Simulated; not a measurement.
# A sum rule for CaS

Oldhamite (CaS), cubic, space group Fm3̄m (No. 225); a = 5.686 Å. The run used LDA, from independent transitions between the bands, on a mesh of 10 × 10 × 10 k-points with the bands interpolated in between, with Gaussian lines of 0.17 eV full width.

By the Kramers–Kronig relation, ε₂ at all energies fixes ε₁ at zero, which with the ions held still is ε∞.

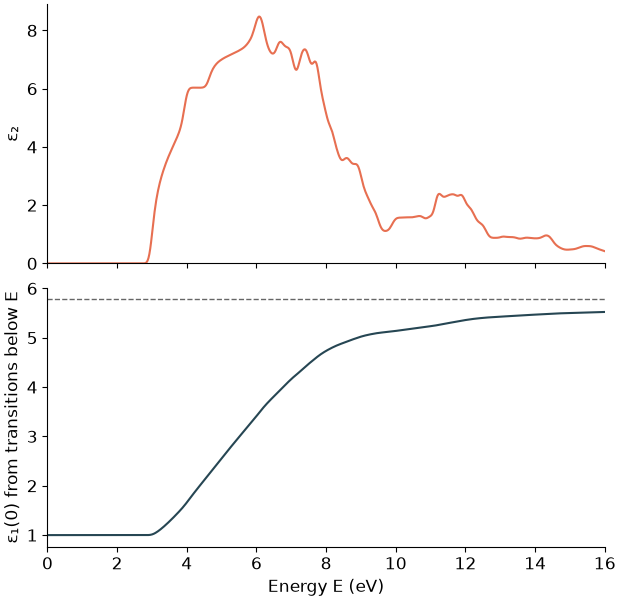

The lower curve adds up the transitions by ε₁(0) = 1 + (2/π) ∫ ε₂(E)/E dE, from zero to the energy on the axis. The dashed line marks where the run's own curve of ε₁ starts, 5.78. Half of what exceeds 1 is reached at 6.0 eV; transitions above 8 eV add 1.04. The integral ends at 5.52, so a small part comes from transitions beyond the plot. Weighted with E instead of 1/E, the same integral counts electrons: up to 16 eV it comes to 6.8 electrons for each CaS.

Local fields, left out here, as a rule lower ε∞. Excitons are missing, so measured absorption is stronger near its onset. LDA as a rule gives too small a gap, and with it too large a dielectric constant.

Values given without a source come from calculations.

The run (SCF, optical response and bands, LDA, CaS, 2 atoms, k-mesh 7×7×7, cutoff 420 eV, dense mesh 10×10×10) took 4.5 s on 4 threads of Arm Neoverse V2, shared host.
